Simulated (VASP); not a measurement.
# SiN: electronic free energy of the static lattice less the lowest against volume, fitted and tested on a withheld row

System: SiN, 2 Si and 2 N in the cell, space group P6_3/mmc. It takes the structure of a Materials Project entry for ZrN (space group 164 there), with some of its atoms replaced by other elements, volume scaled by an estimate. From the study “SiN: structure and properties in VASP”.

Method: LDA; plane waves and PAW (Si, N); invented cell (VASP 6.6.1). Settings shared by all rows: PAW datasets (Si, N), PAW release LDA 64, 11×11×5 k-mesh, ENCUT 520 eV, ISMEAR 0, SIGMA 0.05 eV. The other levels ran on the cell relaxed with LDA, and without spin-orbit coupling unless named. All values are for a static lattice at zero temperature.

Each row is one run; the cell is scaled evenly and the fractional positions agree within 0.0002.

Results; the value marked ? is withheld:

```tsv
volume (Å³/atom)	electronic free energy of the static lattice less the lowest (meV/atom)
7.8384	20.43
8.0051	8.89
8.1719	2.20
8.3387	0.00
8.5055	2.13
8.6722	8.39
8.839	?
```

What electronic free energy of the static lattice less the lowest should the row at volume = 8.839 Å³/atom hold? Fit a suitable law to the other rows.

**Law.** Energy against volume follows the Birch–Murnaghan form, which is a polynomial in the Eulerian strain: third order, a cubic in t = (V/8.3387)^(−2/3) − 1. In symbols, E = c0 + c1 t + c2 t² + c3 t³, with electronic free energy of the static lattice less the lowest in meV/atom.

**Fit.** Least squares on 6 rows gives c0 = -0.0016252, c1 = -1.5782, c2 = 12161.4 and c3 = -14386.1.

```tsv
volume (Å³/atom)	t	computed	fit	computed − fit
7.8384	0.042111	20.43	20.424	0.006
8.0051	0.027593	8.89	8.912	-0.022
8.1719	0.013562	2.20	2.178	0.022
8.3387	0	0.00	-0.002	0.002
8.5055	-0.013117	2.13	2.144	-0.014
8.6722	-0.025805	8.39	8.384	0.006
```

The slope vanishes at t = 6.49e-5, so the minimum lies at V = 8.3387 × (1 + t)^(−3/2) = 8.338 Å³/atom. There B = V d²E/dV² = (4/9)(1 + t)² (d²E/dt²) / V = 208 GPa.

Shape and fractional positions are held, so this modulus can lie above that of a cell free to relax.

**Prediction.** At volume = 8.839 Å³/atom, t = -0.0381, so the law predicts 18.507 meV/atom. The computed value is 18.30 meV/atom, 0.207 below the prediction. The row lies beyond the fitted rows, so this is an extrapolation. The miss is 14 times the rms residual of the fit, 0.014.

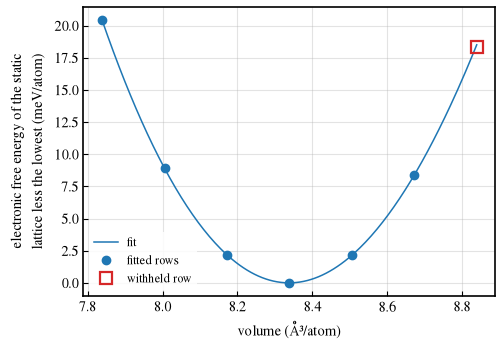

The rows, the fitted law and the withheld row.

Measured cost of this study's runs, whether or not they are used above (VASP, SCF, LDA, SiN, 4 atoms, k-mesh 11×11×5, cutoff 520 eV): 6 runs, 4.4 to 6.4 s each, on 2 MPI ranks of Intel Xeon 6975P-C (Granite Rapids), shared host.

[Lines on the potential files, build, host, timing and source positions are cut from VASP's logs without a mark.]

[Logs are printed without paths, hosts, clocks, repeated set-up lines and the standing remarks that a program may print on its own settings, such as how far it seeks lower states.]

[Hosts, paths, dates, database ids (printed as entryN), source tags and the programs' standing remarks are cut or masked in the printed files.]

[A measured line is paired with the nearest computed mode of its activity, which favours agreement.]

[In band tables of VASP the shares of atoms and orbitals are scaled to a sum of 1 inside the atoms' spheres.]
